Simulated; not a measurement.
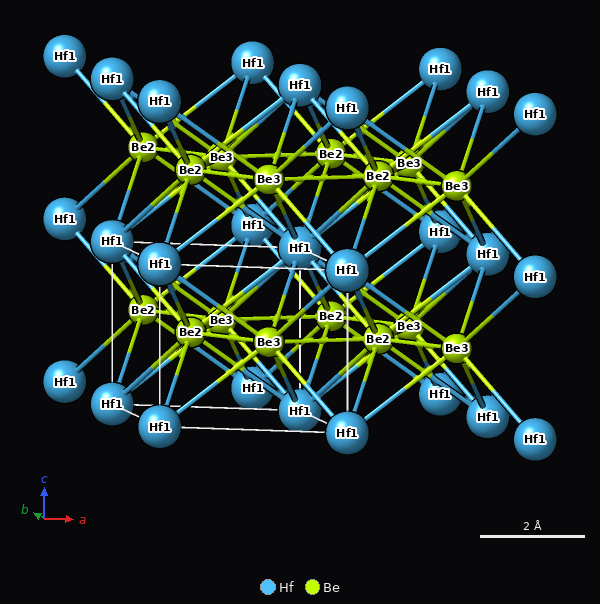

Figure 1. The structure (ball-and-stick view of the cell of the calculation, repeated 2 × 2 × 2, seen slightly off an axis; atoms are numbered from 1 in the order of the input).

## Single-point calculation of HfBe2

HfBe2 (P6/mmm, 3 atoms in the cell), computed with DFT PBE+D4, scalar-relativistic, plane waves, PAW, no spin polarisation.

The structure derives from a Materials Project entry. It belongs to a series of runs on one base structure; here: as before, with the keys of group spin set back to the reference's. Figures and captions count atoms from 1; the log counts them from 0 in places.

**Input**
```yaml
crystal:
  lattice:
    - [3.7795013321, 0.0, 0.0]
    - [-1.8897506661, 3.2731441672, 0.0]
    - [0.0, 0.0, 3.1699582]
  atoms:
    - { symbol: Hf, position: [0.0, 0.0, 0.0] }
    - { symbol: Be, position: [0.3333333333, 0.6666666667, 0.5] }
    - { symbol: Be, position: [0.6666666667, 0.3333333333, 0.5] }
basis: {}
kpoints:
  mp_grid: { grid: [6, 6, 4] }
hamiltonian:
  xc: pbe
  dispersion: d4
scf:
  occupations: { method: fermi_dirac, width: 0.2 }
  max_iter: 60
output:
  forces: true
  stress: true
  eigenvalues: true
```

Launch command:
```bash
dft run input.yaml --threads 1 --pin off --max-ram 1331MiB --backend cpu --events-out ev --progress --plain --runs-dir out
```

**Output**
```
band count auto-derived: 20 (N_el = 30.0; filled up to band 15; 19 by the electrons, moments and atoms)
Engine: dft, x86_64-unknown-linux-gnu
Pseudopotentials: kind: paw
Pseudopotential: Hf, paw, valence charge 26, recommended cutoff 420 eV (normal), Hf.paw
Pseudopotential: Be, paw, valence charge 2, recommended cutoff 420 eV (normal), Be.paw
Functional definition: PBE
  parameter kappa = 0.804
  parameter beta = 0.06672455060314922
  exchange = pbe_x(kappa = kappa, mu = beta*pi^2/3)
  correlation = pbe_c(beta = beta)
Crystal: 3 atoms, lattice volume = 39.215 Å³
Basis set: ecut = 420 eV, 767 PW (Γ), exchange–correlation on 54×54×48 points (8 copies of the dense FFT grid, shifted against one another)
Bands: 20, of which v1, the nominal top of the filled ones, is band 15 counted from 1 (14 counted from 0)
Symmetry: 24 space group operations
Space group: P6/mmm (ITA 191), of the structure as read, at distance tolerance 3.4e-5 Å
k-points: 21 of 144
Non-local potential: Hf, projectors of the file, l = 0: 3, l = 1: 2, l = 2: 2, l = 3: 3
Non-local potential: Be, projectors of the file, l = 0: 2, l = 1: 2, l = 2: 1
PAW form: soft (Blöchl's): semilocal exchange-correlation on the pseudo side does not see the compensation charge
PAW one-centre angular grid: Hf, 590 points (default); XC on 64 Gauss nodes
PAW one-centre angular grid: Be, 110 points (default); XC on 64 Gauss nodes
Initial density: superposition of atomic densities (neutral atoms: chi_scale 0, normalization atom), corrected by the library's trained network
Initial wavefunctions: pseudopotential atomic-orbital guess
Functional: x = pbe(κ = 0.804, μ = 0.2195149727645171), c = pbe(β = 0.06672455060314922)
SCF iter   1: F=—  HF=-15907.914009 eV  |F-HF|=—  |Δ(HF+E_count)|=         —  Δρ=4.59e-3  dr2=1.32e-2  ethr=1.77e-3  ⟨swp⟩=5.0  Hψ=1758  notcnv=0
preconditioner: auto → none  [metal: Δε(μ)=0.175 eV  Ē_g=17.015 eV  σ=0.200 eV  W_gap=0.21  n_scr=8 (ndim 8)  ℏωp=31.4 eV  f_vac=0.000  D(μ)=1.89/eV (n_scr^D=20)  sad-step TF]
SCF iter   2: F=—  HF=-15907.911762 eV  |F-HF|=—  |Δ(HF+E_count)|=   2.25e-3  Δρ=2.77e-3  dr2=4.98e-3  ethr=4.41e-5  ⟨swp⟩=1.0  Hψ=589  notcnv=0
SCF iter   3: F=—  HF=-15907.910728 eV  |F-HF|=—  |Δ(HF+E_count)|=   1.03e-3  Δρ=1.02e-3  dr2=6.69e-4  ethr=1.66e-5  ⟨swp⟩=2.1  Hψ=666  notcnv=0
SCF iter   4: F=—  HF=-15907.910249 eV  |F-HF|=—  |Δ(HF+E_count)|=   4.79e-4  Δρ=1.73e-4  dr2=6.23e-6  ethr=2.23e-6  ⟨swp⟩=2.0  Hψ=742  notcnv=0
SCF iter   5: F=—  HF=-15907.910240 eV  |F-HF|=—  |Δ(HF+E_count)|=   8.57e-6  Δρ=3.06e-5  dr2=4.96e-7  ethr=2.08e-8  ⟨swp⟩=2.0  Hψ=756  notcnv=0
SCF iter   6: F=—  HF=-15907.910240 eV  |F-HF|=—  |Δ(HF+E_count)|=   1.31e-7  Δρ=2.16e-5  dr2=3.71e-7  ethr=3.33e-10  ⟨swp⟩=5.8  Hψ=1899  notcnv=0
SCF iter   7: F=-15907.910240 eV  HF=-15907.910240 eV  |F-HF|=2.80e-10  |Δ(HF+E_count)|=   1.53e-7  Δρ=2.43e-6  dr2=5.00e-10  ethr=3.33e-10  ⟨swp⟩=2.6  Hψ=1511  notcnv=0
SCF 1 converged in 7 iterations: F = -15907.910240 eV  dr2 = 5.00e-10
  greatest PAW one-centre occupation: 0.998 electrons in one spin orbital (limit 2), on the Hf atom at site 0 (counted from 0), in its partial waves of l = 0
```

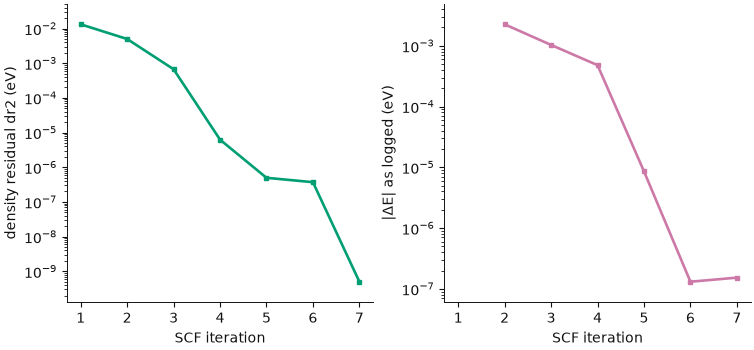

Figure 2. Convergence of the self-consistent field: density residual dr2 and size of the energy change against the SCF iteration. The residual falls at every step.

```
SCF converged after 7 iterations
Free energy (F): -15907.910240 eV
Harris-Foulkes:  -15907.910240 eV  (|F-HF|=2.80e-10)
Internal energy: -15907.663764 eV  (E = F + TS)
E sigma→0 (E₀):  -15907.787002 eV
Entropy (-TS):   -0.246476 eV (-82.159 meV/atom)
Fermi energy:    13.564215 eV
--- Per-component energies (eV) ---
  E_band       = -72.221740
  E_kinetic    = 462.418109
  E_local      = -6196.789039  (includes V_loc(G=0)·N_el)
  E_nonlocal   = -1234.553675
  E_hartree    = 2891.302699
  E_xc         = -338.529859
  E_vxc        = -306.405921  (∫ρ·V_xc dr)
  E_paw        = -7046.600642  (= ΣΔE_a)
  E_vpaw       = 1420.503038  (= ΣTr[D̂ρ^β])
  E_aug_tail   = -0.000003  (compensation charges beyond the density's cutoff)
  E_ewald      = -4444.485783
  E_disp       = -0.425571  (pairwise vdW)
  E_smearing   = -0.246476  (= −TS)
  E_closure    = 0.000000  (closes the sum)
  Σ components = -15907.910240   (vs F -15907.910240, Δ=0.00e0)
--- Forces (eV/Å), atoms counted from 1 ---
  atom   1  Hf     0.00000000     0.00000000     0.00000000
  atom   2  Be     0.00000000     0.00000000     0.00000000
  atom   3  Be    -0.00000000    -0.00000000     0.00000000
  max |Σ_I F_I| component: 2.31e-18 eV/Å
--- Stress (GPa, compression-positive) ---
       -2.005630       0.000000       0.000000
       -0.000000      -2.005630       0.000000
        0.000000       0.000000       1.283722
  P = ⅓ Tr σ = -0.9092 GPa (-9.092 kbar)
--- Band table (eV; the first three rows and the last of 21) ---
  k-point 0: bands = ["-47.6859", "-16.3565", "-16.3565", "-16.0818", "2.3101", "2.3344", "2.3534", "2.3534", "2.3593", "2.3593", "2.3948", "5.4838", "12.5002", "12.5002", "13.1094", "17.3449", "18.1232", "18.1232", "19.2067", "19.2067"]
  k-point 1: bands = ["-47.6758", "-16.3327", "-16.3327", "-16.3061", "2.3104", "2.3348", "2.3452", "2.3452", "2.3717", "2.3755", "2.3755", "6.5209", "12.2013", "13.3368", "13.3368", "15.1983", "15.1983", "17.6522", "19.4825", "19.4825"]
  k-point 2: bands = ["-47.6656", "-16.5220", "-16.3089", "-16.3089", "2.3108", "2.3351", "2.3372", "2.3372", "2.3512", "2.3925", "2.3925", "8.7203", "9.5308", "13.9609", "13.9609", "15.3299", "15.3299", "16.3394", "16.3394", "19.3673"]
  k-point 20: bands = ["-47.6618", "-16.5006", "-16.3851", "-16.3851", "2.3190", "2.3275", "2.3441", "2.3441", "2.3595", "2.3877", "2.3877", "9.9802", "9.9802", "12.5378", "12.5378", "12.8574", "16.7690", "19.8764", "19.8764", "21.3266"]
```

**Results in brief**

```csv
quantity,value
outcome,converged
space group (tolerance 0.01 Å),P6/mmm (191)
electrons treated,30
free energy,−15907.9102 eV
Fermi energy,13.564 eV
gap on the k-point mesh,none (metallic)
pressure,−0.91 GPa
largest force (length of the vector),under 0.001 eV/Å
hardware,"1 thread of an x86-64 CPU, shared host"
wall time,4 s
peak memory,0.31 GiB
```

**Remarks**

The k-point mesh is coarse (a preliminary or cheap run), so energies and forces are approximate. Spin–orbit coupling is left out, which matters for Hf.
